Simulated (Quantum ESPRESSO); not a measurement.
A computed O K-edge spectrum of one site in a crystal of Ca, O and Ti, with its zero at a photon energy of about 526.6 eV (raw 535.5 eV, less 8.9 eV of added terms; PBEsol puts this hole about 2 eV below PBE, itself good to a few eV). Method: Quantum ESPRESSO XSpectra, PBEsol, full core hole (charged cell) in a small cell, dipole transitions, broadening that rises with energy.

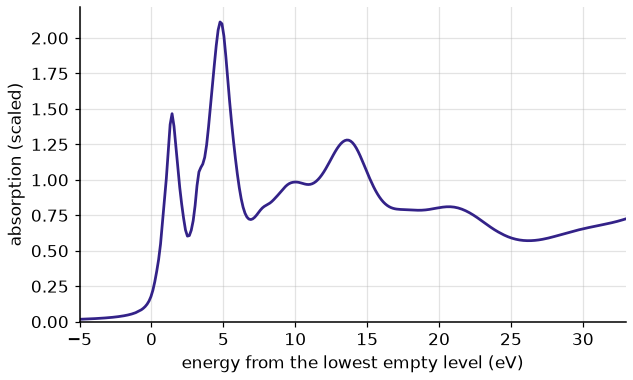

Energy from the lowest empty level; intensity scaled to a mean of 1 over the first 20 eV.

Question: What surroundings does the absorber have?

A K edge sees empty p states; the first features are O p mixed into the empty d states of the Ti neighbours, and the broad ones above probably into the cations' higher empty bands. It is atom 9 of CaTiO3 (perovskite at 1598 K, I4/mcm), with 2 Ti at 1.95 Å (linear, site symmetry 422). Its main maxima below 24 eV lie at 1.4 eV (1.47), 4.8 eV (2.11) and 13.6 eV (1.28). A near-edge spectrum doesn't fix the structure by itself; it is matched against candidates. The crystal has 2 inequivalent O sites and not all are shown here, while a measurement adds them all. The holes are only 5.5 Å apart, so the shape is probably not converged with cell size; no larger cell was run here. Lifetime broadening is put in by hand, and intensities beyond about 20 eV depend on it and on the partial waves; weight that the partial waves miss at high energy is lost. The structure is a published determination, not relaxed.

Run times and hardware (PBEsol, CaTiO3, 10 atoms, cutoff 52 Ry), on shared hosts:

| program | run | k-mesh | core hole | hardware | wall time |
| --- | --- | --- | --- | --- | --- |
| Quantum ESPRESSO's pw.x | SCF | 7×7×7 | – | 4 MPI ranks of AMD EPYC 9R45 (Zen 5) | 2.8 min |
| Quantum ESPRESSO's pw.x | SCF | 5×5×5 | FCH | 4 MPI ranks of AMD EPYC 9R45 (Zen 5) | 44 s |
| Quantum ESPRESSO's xspectra.x | a stored spectrum broadened anew | 6×6×6 | FCH | 1 thread of AMD EPYC 9R45 (Zen 5) | 4.4 s |

Each time is that of one step. Some steps read the files of earlier runs, which need not all be listed here.

[Hosts, paths, dates, database ids (printed as entryN), source tags and the programs' standing remarks are cut or masked in the printed files.]

[Lists of maxima count a maximum above −3 eV only where it reaches 4 % of the highest in the window and stands out from its surroundings by 2 % of it (1.5 % where it reaches 55 %); shoulders and weaker maxima are passed over, and of the rest the first, up to two pre-edge ones and the few strongest are named.]

[This study's Quantum ESPRESSO runs used version 7.5.]
